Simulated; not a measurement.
# The crystal structure of CdSe

Cadmoselite (CdSe) in the hexagonal space group P6₃mc, with a = 4.340 Å and c = 7.078 Å. Cell and atoms were relaxed with r²SCAN.

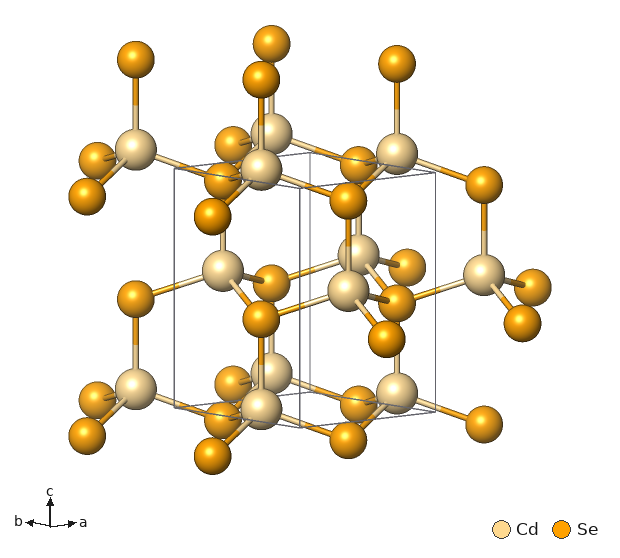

The frame is the conventional cell. Atoms beyond the cell are drawn where they complete the neighbours of those inside.

**By how many Se atoms is Cd surrounded, and in which shape?** Four Se, at the corners of a regular tetrahedron, 2.66 Å away.

**And seen from Se: to which atoms is it bound?** To four Cd.

**Which formula do these two numbers give?** Each Cd has 4 bonds to Se and each Se has 4 to Cd, so there is 4/4 = 1 Se for each Cd: CdSe.

Cost of the run (cell relaxation, r2SCAN, CdSe, 4 atoms, k-mesh 9×9×4, cutoff 500 eV): 45 s of wall time on 4 threads of Arm Neoverse V2, shared host.
